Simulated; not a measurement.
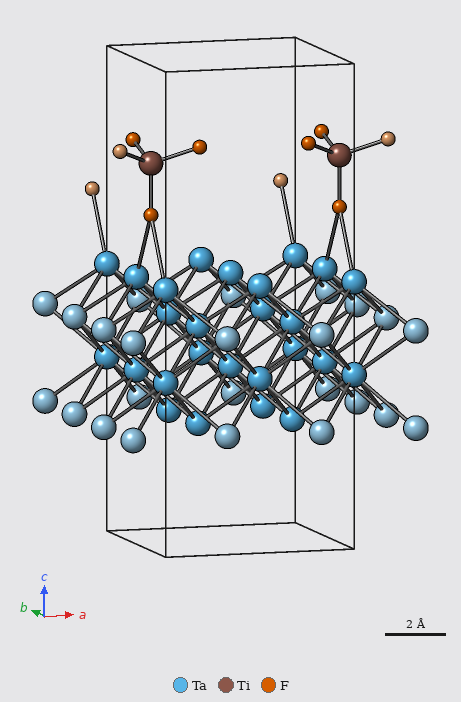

Figure 1. The input geometry (ball-and-stick view of the cell of the calculation, with the vacuum cut short, seen slightly off an axis; neighbours outside the cell are drawn fainter). An atom can appear more than once, as a periodic image.

## Geometry relaxation, with input and output: Ta16TiF4 (part 1 of 3)

System: Ta16TiF4 (slab, 21 atoms in the cell).
Method: DFT PBE, scalar-relativistic, plane waves, PAW, no spin polarisation.

The structure derives from an entry of the Crystallography Open Database. The input holds or restrains some coordinates. Forces given for the steps count only the free coordinates. It belongs to a series of runs on one base structure; here: 1 TiF4 a cell, donor, over a bridge Ta-Ta site.

### The input
```yaml
crystal:
  lattice:
    - [6.6375792808, 0.0, 0.0]
    - [0.0, 6.6375792808, 0.0]
    - [0.0, 0.0, 25.3248844606]
  atoms:
    - { symbol: Ta, position: [0.25, 0.75, 0.3158948271] }
    - { symbol: Ta, position: [0.25, 0.25, 0.3158948271] }
    - { symbol: Ta, position: [0.75, 0.75, 0.3158948271] }
    - { symbol: Ta, position: [0.75, 0.25, 0.3158948271] }
    - { symbol: Ta, position: [0.5, 0.5, 0.3814191072] }
    - { symbol: Ta, position: [0.5, 0.0, 0.3814191072] }
    - { symbol: Ta, position: [0.0, 0.5, 0.3814191072] }
    - { symbol: Ta, position: [0.0, 0.0, 0.3814191072] }
    - { symbol: Ta, position: [0.75, 0.25, 0.4464194222] }
    - { symbol: Ta, position: [0.75, 0.75, 0.4464194222] }
    - { symbol: Ta, position: [0.25, 0.25, 0.4464194222] }
    - { symbol: Ta, position: [0.25, 0.75, 0.4464194222] }
    - { symbol: Ta, position: [0.0, 0.0, 0.5059658435] }
    - { symbol: Ta, position: [0.0, 0.5, 0.5059658435] }
    - { symbol: Ta, position: [0.5, 0.0, 0.5059658435] }
    - { symbol: Ta, position: [0.5, 0.5, 0.5059658435] }
    - { symbol: Ti, position: [0.0, 0.25, 0.6670722054] }
    - { symbol: F, position: [-0.0172971626, 0.4993925074, 0.6902391423] }
    - { symbol: F, position: [-0.2073341424, 0.1103245336, 0.6902391423] }
    - { symbol: F, position: [0.224631305, 0.140282959, 0.6902391423] }
    - { symbol: F, position: [0.0, 0.25, 0.5975753434] }
basis:
  ecutwfc: 420
kpoints:
  mp_grid: { grid: [3, 3, 1] }
hamiltonian:
  xc: pbe
scf:
  occupations: { method: gaussian, width: 0.1 }
output:
  forces: true
  eigenvalues: true
relax:
  adjacent_minimum: "off"
  f_tol: 0.04
  max_steps: 100
  constraints: [{ sites: [0, 1, 2, 3, 4, 5, 6, 7] }]
efield:
  axis: 3
  dipole_correction: true
  ramp_width: 0.04
```

Machine: 4 threads of Intel Xeon @ 2.50GHz (Skylake/Cascade Lake), 32 GiB of memory available, shared host.

Command:
```bash
dft run input.yaml --threads 4 --pin off --max-ram 10240MiB --backend cpu --events-out ev --progress --plain --runs-dir out
```

### The program's output
```
Engine: dft, x86_64-unknown-linux-gnu
Pseudopotentials: kind: paw
Pseudopotential: Ta, paw, valence charge 13, recommended cutoff 420 eV (normal), Ta.paw
Pseudopotential: Ti, paw, valence charge 12, recommended cutoff 420 eV (normal), Ti.paw
Pseudopotential: F, paw, valence charge 7, recommended cutoff 420 eV (normal), F.paw
Functional definition: PBE
  parameter kappa = 0.804
  parameter beta = 0.06672455060314922
  exchange = pbe_x(kappa = kappa, mu = beta*pi^2/3)
  correlation = pbe_c(beta = beta)
Crystal: 21 atoms, lattice volume = 1115.750 Å³
Basis set: ecut = 420 eV, 21765 PW (Γ), exchange–correlation on 90×90×360 points (8 copies of the dense FFT grid, shifted against one another)
Bands: 149, of which v1, the nominal top of the filled ones, is band 124 counted from 1 (123 counted from 0)
Symmetry: 1 space group operations
Space group: P1 (ITA 1), of the structure as read, at distance tolerance 1.0e-4 Å
k-points: 5 of 9 (time reversal used)
Non-local potential: Ta, projectors of the file, l = 0: 3, l = 1: 2, l = 2: 2, l = 3: 1
Non-local potential: Ti, projectors of the file, l = 0: 3, l = 1: 2, l = 2: 3, l = 3: 1
Non-local potential: F, projectors of the file, l = 0: 2, l = 1: 2, l = 2: 1
PAW form: soft (Blöchl's): semilocal exchange-correlation on the pseudo side does not see the compensation charge
PAW one-centre angular grid: Ta, 590 points (default); XC on 64 Gauss nodes
PAW one-centre angular grid: Ti, 590 points (default); XC on 64 Gauss nodes
PAW one-centre angular grid: F, 110 points (default); XC on 64 Gauss nodes
Initial density: superposition of atomic densities (neutral atoms: chi_scale 0, normalization atom), corrected by the library's trained network
Initial wavefunctions: pseudopotential atomic-orbital guess
Functional: x = pbe(κ = 0.804, μ = 0.2195149727645171), c = pbe(β = 0.06672455060314922)
SCF iter   1: F=—  HF=-164639.443999 eV  |F-HF|=—  |Δ(HF+E_count)|=         —  Δρ=7.01e-3  dr2=4.24e0  ethr=1.77e-3  p=-0.205 e·Å  D=-3.33e-2 V/Å  ΔV_dip=0.84 eV  dr2_dipole=7.20e-1  V_vac-E_F(+/−)=4.70/3.86 eV  ⟨swp⟩=10.8  Hψ=3273  notcnv=0
efield: sawtooth ramp at fractional position 0.9831 (placed from the atoms, in the widest stretch of the axis that holds none; the zero of the levels goes with the place), width 0.0400; the density the first Hamiltonian is built on has a dipole p = -0.205 e·Å; the dipole correction subtracts the counter field D = -3.33e-2 V/Å, which shifts the + side's vacuum level by +0.84 eV against the − side's; the planar-averaged density in the ramp window peaks in size at 5.5e-5 e/Å³
preconditioner: auto → LDOS  [metal: Δε(μ)=0.112 eV  Ē_g=4.319 eV  σ=0.100 eV  W_gap=0.49  n_scr=164 (ndim 8)  ℏωp=11.3 eV  f_vac=0.582  D(μ)=24.53/eV (n_scr^D=140)  β→1.0]
SCF iter   2: F=—  HF=-164639.736043 eV  |F-HF|=—  |Δ(HF+E_count)|=   2.92e-1  Δρ=4.50e-2  dr2=9.68e1  ethr=1.71e-3  p=-0.024 e·Å  D=-3.87e-3 V/Å  ΔV_dip=0.10 eV  dr2_dipole=2.91e1  V_vac-E_F(+/−)=4.12/4.02 eV  ⟨swp⟩=3.2  Hψ=1202  notcnv=0  defer=32  recentre
SCF iter   3: F=—  HF=-164639.235328 eV  |F-HF|=—  |Δ(HF+E_count)|=   5.01e-1  Δρ=4.05e-3  dr2=1.25e0  ethr=1.71e-3  p=-0.162 e·Å  D=-2.63e-2 V/Å  ΔV_dip=0.67 eV  dr2_dipole=3.09e-1  V_vac-E_F(+/−)=4.57/3.91 eV  ⟨swp⟩=2.6  Hψ=946  notcnv=0  defer=20
SCF iter   4: F=—  HF=-164639.205070 eV  |F-HF|=—  |Δ(HF+E_count)|=   3.03e-2  Δρ=2.50e-3  dr2=3.12e-1  ethr=5.04e-4  p=-0.086 e·Å  D=-1.40e-2 V/Å  ΔV_dip=0.36 eV  dr2_dipole=7.39e-2  V_vac-E_F(+/−)=4.30/3.95 eV  ⟨swp⟩=2.0  Hψ=990  notcnv=0  defer=36
SCF iter   5: F=—  HF=-164639.195664 eV  |F-HF|=—  |Δ(HF+E_count)|=   9.41e-3  Δρ=1.70e-3  dr2=1.31e-1  ethr=1.26e-4  p=-0.087 e·Å  D=-1.41e-2 V/Å  ΔV_dip=0.36 eV  dr2_dipole=4.68e-2  V_vac-E_F(+/−)=4.31/3.95 eV  ⟨swp⟩=1.4  Hψ=863  notcnv=0  defer=45
SCF iter   6: F=—  HF=-164639.195110 eV  |F-HF|=—  |Δ(HF+E_count)|=   5.54e-4  Δρ=1.66e-3  dr2=1.13e-1  ethr=5.27e-5  p=-0.078 e·Å  D=-1.26e-2 V/Å  ΔV_dip=0.32 eV  dr2_dipole=3.46e-2  V_vac-E_F(+/−)=4.28/3.96 eV  ⟨swp⟩=2.0  Hψ=765  notcnv=0  defer=45
SCF iter   7: F=—  HF=-164639.193619 eV  |F-HF|=—  |Δ(HF+E_count)|=   1.49e-3  Δρ=1.30e-3  dr2=7.74e-2  ethr=4.57e-5  p=-0.075 e·Å  D=-1.22e-2 V/Å  ΔV_dip=0.31 eV  dr2_dipole=2.65e-2  V_vac-E_F(+/−)=4.27/3.96 eV  ⟨swp⟩=1.0  Hψ=700  notcnv=0  defer=45
SCF iter   8: F=—  HF=-164639.192451 eV  |F-HF|=—  |Δ(HF+E_count)|=   1.17e-3  Δρ=1.01e-3  dr2=4.76e-2  ethr=3.12e-5  p=-0.071 e·Å  D=-1.15e-2 V/Å  ΔV_dip=0.29 eV  dr2_dipole=1.60e-2  V_vac-E_F(+/−)=4.26/3.97 eV  ⟨swp⟩=1.0  Hψ=700  notcnv=0  defer=45
SCF iter   9: F=—  HF=-164639.191641 eV  |F-HF|=—  |Δ(HF+E_count)|=   8.10e-4  Δρ=5.84e-4  dr2=1.63e-2  ethr=1.92e-5  p=-0.066 e·Å  D=-1.08e-2 V/Å  ΔV_dip=0.27 eV  dr2_dipole=5.51e-3  V_vac-E_F(+/−)=4.25/3.97 eV  ⟨swp⟩=1.0  Hψ=700  notcnv=0  defer=45
SCF iter  10: F=—  HF=-164639.190976 eV  |F-HF|=—  |Δ(HF+E_count)|=   6.65e-4  Δρ=2.88e-4  dr2=3.69e-3  ethr=6.57e-6  p=-0.061 e·Å  D=-9.85e-3 V/Å  ΔV_dip=0.25 eV  dr2_dipole=1.14e-3  V_vac-E_F(+/−)=4.23/3.98 eV  ⟨swp⟩=1.2  Hψ=733  notcnv=0  defer=45
SCF iter  11: F=-164639.190914 eV  HF=-164639.190921 eV  |F-HF|=6.75e-6  |Δ(HF+E_count)|=   5.51e-5  Δρ=1.55e-5  dr2=8.40e-6  ethr=1.61e-8  p=-0.062 e·Å  D=-1.01e-2 V/Å  ΔV_dip=0.26 eV  dr2_dipole=2.03e-7  V_vac-E_F(+/−)=4.23/3.98 eV  ⟨swp⟩=21.0  Hψ=3536  notcnv=0
SCF 1 converged in 11 iterations: F = -164639.190914 eV  dr2 = 8.40e-6
  greatest PAW one-centre occupation: 1.000 electrons in one spin orbital (limit 2), on the Ta atom at site 11 (counted from 0), in its partial waves of l = 0
relax step   1: F+E_penalty+E_count = -164639.19091422 eV  Δ(F+E_penalty+E_count) = +0.000e0 eV  max|allowed force component| = 1.638e0 eV/Å  Δτ_max = 0.0000 Å  (11 SCF iters, dr2 threshold 4.00e-5 eV, accepted)
Initial density: handed on by an earlier stage of this run
Initial wavefunctions: those handed on with the density
iter 1 solved again at ethr=2.13e-4 eV; its pass at ethr=3.10e-3 eV (dr2=5.28e-1 eV) is discarded
SCF iter   1: F=—  HF=-164639.272341 eV  |F-HF|=—  |Δ(HF+E_count)|=         —  Δρ=4.39e-3  dr2=4.69e-1  ethr=2.13e-4  p=-0.062 e·Å  D=-1.01e-2 V/Å  ΔV_dip=0.26 eV  dr2_dipole=5.02e-2  V_vac-E_F(+/−)=4.23/3.97 eV  ⟨swp⟩=2.0  Hψ=2321  notcnv=0  defer=44
efield: sawtooth ramp at fractional position 0.9831 (handed on by an earlier solve), width 0.0400; the density the first Hamiltonian is built on has a dipole p = -0.062 e·Å; the dipole correction subtracts the counter field D = -1.01e-2 V/Å, which shifts the + side's vacuum level by +0.26 eV against the − side's; the planar-averaged density in the ramp window peaks in size at 3.8e-6 e/Å³
preconditioner: auto → LDOS  [metal: Δε(μ)=0.031 eV  Ē_g=4.294 eV  σ=0.100 eV  W_gap=0.17  n_scr=164 (ndim 8)  ℏωp=11.3 eV  f_vac=0.583  D(μ)=28.66/eV (n_scr^D=188)  β→1.0]
SCF iter   2: F=—  HF=-164639.240909 eV  |F-HF|=—  |Δ(HF+E_count)|=   3.14e-2  Δρ=2.09e-3  dr2=8.40e-2  ethr=1.89e-4  p=-0.059 e·Å  D=-9.50e-3 V/Å  ΔV_dip=0.24 eV  dr2_dipole=4.21e-4  V_vac-E_F(+/−)=4.20/3.96 eV  ⟨swp⟩=2.2  Hψ=1295  notcnv=0  defer=44
SCF iter   3: F=—  HF=-164639.231848 eV  |F-HF|=—  |Δ(HF+E_count)|=   9.06e-3  Δρ=7.49e-4  dr2=3.31e-2  ethr=3.39e-5  p=-0.060 e·Å  D=-9.76e-3 V/Å  ΔV_dip=0.25 eV  dr2_dipole=4.92e-3  V_vac-E_F(+/−)=4.21/3.96 eV  ⟨swp⟩=2.4  Hψ=1293  notcnv=0  defer=44
SCF iter   4: F=—  HF=-164639.230318 eV  |F-HF|=—  |Δ(HF+E_count)|=   1.53e-3  Δρ=3.62e-4  dr2=6.82e-3  ethr=1.33e-5  p=-0.059 e·Å  D=-9.53e-3 V/Å  ΔV_dip=0.24 eV  dr2_dipole=1.82e-3  V_vac-E_F(+/−)=4.20/3.96 eV  ⟨swp⟩=2.0  Hψ=870  notcnv=0  defer=44
SCF iter   5: F=—  HF=-164639.229945 eV  |F-HF|=—  |Δ(HF+E_count)|=   3.73e-4  Δρ=1.64e-4  dr2=1.76e-3  ethr=2.75e-6  p=-0.060 e·Å  D=-9.75e-3 V/Å  ΔV_dip=0.25 eV  dr2_dipole=4.70e-4  V_vac-E_F(+/−)=4.21/3.96 eV  ⟨swp⟩=2.0  Hψ=1244  notcnv=0  defer=44
SCF iter   6: F=—  HF=-164639.229904 eV  |F-HF|=—  |Δ(HF+E_count)|=   4.08e-5  Δρ=5.44e-5  dr2=1.06e-4  ethr=7.08e-7  p=-0.061 e·Å  D=-9.87e-3 V/Å  ΔV_dip=0.25 eV  dr2_dipole=2.81e-5  V_vac-E_F(+/−)=4.21/3.96 eV  ⟨swp⟩=2.0  Hψ=730  notcnv=0  defer=44
SCF iter   7: F=-164639.229921 eV  HF=-164639.229921 eV  |F-HF|=2.92e-7  |Δ(HF+E_count)|=   1.67e-5  Δρ=2.10e-5  dr2=1.09e-5  ethr=4.03e-8  p=-0.061 e·Å  D=-9.93e-3 V/Å  ΔV_dip=0.25 eV  dr2_dipole=5.11e-7  V_vac-E_F(+/−)=4.21/3.96 eV  ⟨swp⟩=18.8  Hψ=3793  notcnv=0
SCF 2 converged in 7 iterations: F = -164639.229921 eV  dr2 = 1.09e-5
relax step   2: F+E_penalty+E_count = -164639.22992080 eV  Δ(F+E_penalty+E_count) = -3.901e-2 eV  max|allowed force component| = 7.086e-1 eV/Å  Δτ_max = 0.1102 Å  (7 SCF iters, dr2 threshold 1.00e-4 eV, accepted)
[... from here on the SCF iterations and repeated set-up lines of each step are left out, up to the last step ...]
SCF 3 converged in 7 iterations: F = -164639.255839 eV  dr2 = 2.31e-6
relax step   3: F+E_penalty+E_count = -164639.25583851 eV  Δ(F+E_penalty+E_count) = -2.592e-2 eV  max|allowed force component| = 2.375e-1 eV/Å  Δτ_max = 0.0410 Å  (7 SCF iters, dr2 threshold 3.14e-5 eV, accepted)
SCF 4 converged in 5 iterations: F = -164639.260698 eV  dr2 = 5.21e-6
relax step   4: F+E_penalty+E_count = -164639.26069774 eV  Δ(F+E_penalty+E_count) = -4.859e-3 eV  max|allowed force component| = 1.183e-1 eV/Å  Δτ_max = 0.0563 Å  (5 SCF iters, dr2 threshold 6.34e-6 eV, accepted)
SCF 5 converged in 10 iterations: F = -164639.276995 eV  dr2 = 4.95e-8
relax step   5: F+E_penalty+E_count = -164639.27699509 eV  Δ(F+E_penalty+E_count) = -1.630e-2 eV  max|allowed force component| = 1.188e-1 eV/Å  Δτ_max = 0.1951 Å  (10 SCF iters, accepted)
SCF 6 converged in 8 iterations: F = -164639.314159 eV  dr2 = 9.18e-7
relax step   6: F+E_penalty+E_count = -164639.31415881 eV  Δ(F+E_penalty+E_count) = -3.716e-2 eV  max|allowed force component| = 2.519e-1 eV/Å  Δτ_max = 0.1938 Å  (8 SCF iters, dr2 threshold 3.50e-6 eV, accepted)
SCF 7 converged in 6 iterations: F = -164639.374353 eV  dr2 = 5.94e-5
relax step   7: F+E_penalty+E_count = -164639.37435273 eV  Δ(F+E_penalty+E_count) = -6.019e-2 eV  max|allowed force component| = 3.120e-1 eV/Å  Δτ_max = 0.1936 Å  (6 SCF iters, dr2 threshold 6.35e-5 eV, accepted)
SCF 8 converged in 7 iterations: F = -164639.436885 eV  dr2 = 2.39e-5
relax step   8: F+E_penalty+E_count = -164639.43688479 eV  Δ(F+E_penalty+E_count) = -6.253e-2 eV  max|allowed force component| = 2.961e-1 eV/Å  Δτ_max = 0.1934 Å  (7 SCF iters, dr2 threshold 9.74e-5 eV, accepted)
SCF 9 converged in 7 iterations: F = -164639.495586 eV  dr2 = 6.84e-5
relax step   9: F+E_penalty+E_count = -164639.49558641 eV  Δ(F+E_penalty+E_count) = -5.870e-2 eV  max|allowed force component| = 1.909e-1 eV/Å  Δτ_max = 0.1947 Å  (7 SCF iters, dr2 threshold 7.89e-5 eV, accepted)
SCF 10 converged in 7 iterations: F = -164639.530471 eV  dr2 = 6.35e-6
relax step  10: F+E_penalty+E_count = -164639.53047078 eV  Δ(F+E_penalty+E_count) = -3.488e-2 eV  max|allowed force component| = 2.323e-1 eV/Å  Δτ_max = 0.1984 Å  (7 SCF iters, dr2 threshold 1.51e-5 eV, accepted)
SCF 11 converged in 8 iterations: F = -164639.571687 eV  dr2 = 1.05e-5
relax step  11: F+E_penalty+E_count = -164639.57168699 eV  Δ(F+E_penalty+E_count) = -4.122e-2 eV  max|allowed force component| = 1.370e-1 eV/Å  Δτ_max = 0.2000 Å  (8 SCF iters, dr2 threshold 2.24e-5 eV, accepted)
SCF 12 converged in 9 iterations: F = -164639.604488 eV  dr2 = 3.21e-6
relax step  12: F+E_penalty+E_count = -164639.60448820 eV  Δ(F+E_penalty+E_count) = -3.280e-2 eV  max|allowed force component| = 2.217e-1 eV/Å  Δτ_max = 0.1985 Å  (9 SCF iters, dr2 threshold 6.53e-6 eV, accepted)
SCF 13 converged in 7 iterations: F = -164639.617268 eV  dr2 = 1.64e-5
relax step  13: F+E_penalty+E_count = -164639.61726826 eV  Δ(F+E_penalty+E_count) = -1.278e-2 eV  max|allowed force component| = 3.103e-1 eV/Å  Δτ_max = 0.1972 Å  (7 SCF iters, dr2 threshold 1.71e-5 eV, accepted)
SCF 14 converged in 6 iterations: F = -164639.648012 eV  dr2 = 4.52e-5
relax step  14: F+E_penalty+E_count = -164639.64801230 eV  Δ(F+E_penalty+E_count) = -3.074e-2 eV  max|allowed force component| = 1.754e-1 eV/Å  Δτ_max = 0.1920 Å  (6 SCF iters, dr2 threshold 9.63e-5 eV, accepted)
SCF 15 converged in 9 iterations: F = -164639.675987 eV  dr2 = 2.49e-6
relax step  15: F+E_penalty+E_count = -164639.67598695 eV  Δ(F+E_penalty+E_count) = -2.797e-2 eV  max|allowed force component| = 1.309e-1 eV/Å  Δτ_max = 0.2000 Å  (9 SCF iters, dr2 threshold 9.84e-6 eV, accepted)
SCF 16 converged in 8 iterations: F = -164639.713541 eV  dr2 = 5.00e-6
relax step  16: F+E_penalty+E_count = -164639.71354063 eV  Δ(F+E_penalty+E_count) = -3.755e-2 eV  max|allowed force component| = 1.423e-1 eV/Å  Δτ_max = 0.1926 Å  (8 SCF iters, dr2 threshold 5.48e-6 eV, accepted)
SCF 17 converged in 8 iterations: F = -164639.769330 eV  dr2 = 4.90e-6
relax step  17: F+E_penalty+E_count = -164639.76933018 eV  Δ(F+E_penalty+E_count) = -5.579e-2 eV  max|allowed force component| = 2.757e-1 eV/Å  Δτ_max = 0.1931 Å  (8 SCF iters, dr2 threshold 1.13e-5 eV, accepted)
SCF 18 converged in 7 iterations: F = -164639.853793 eV  dr2 = 2.47e-5
relax step  18: F+E_penalty+E_count = -164639.85379266 eV  Δ(F+E_penalty+E_count) = -8.446e-2 eV  max|allowed force component| = 4.408e-1 eV/Å  Δτ_max = 0.1939 Å  (7 SCF iters, dr2 threshold 7.60e-5 eV, accepted)
SCF 19 converged in 7 iterations: F = -164639.955555 eV  dr2 = 4.80e-5
relax step  19: F+E_penalty+E_count = -164639.95555480 eV  Δ(F+E_penalty+E_count) = -1.018e-1 eV  max|allowed force component| = 4.599e-1 eV/Å  Δτ_max = 0.1915 Å  (7 SCF iters, dr2 threshold 1.00e-4 eV, accepted)
SCF 20 converged in 9 iterations: F = -164639.978206 eV  dr2 = 1.86e-5
relax step  20: F+E_penalty+E_count = -164639.97820598 eV  Δ(F+E_penalty+E_count) = -2.265e-2 eV  max|allowed force component| = 8.012e-1 eV/Å  Δτ_max = 0.1919 Å  (9 SCF iters, dr2 threshold 1.00e-4 eV, accepted)
SCF 21 converged in 9 iterations: F = -164640.038151 eV  dr2 = 1.55e-5
relax step  21: F+E_penalty+E_count = -164640.03815139 eV  Δ(F+E_penalty+E_count) = -5.995e-2 eV  max|allowed force component| = 2.007e-1 eV/Å  Δτ_max = 0.2000 Å  (9 SCF iters, dr2 threshold 1.00e-4 eV, accepted)
SCF 22 converged in 11 iterations: F = -164640.060513 eV  dr2 = 5.58e-7
```

The PBE relaxation behind this (21 atoms in its input) took 13 min of wall time on 4 threads of Intel Xeon Platinum 8259CL (Skylake/Cascade Lake). The machine was shared, and the program was a development build.
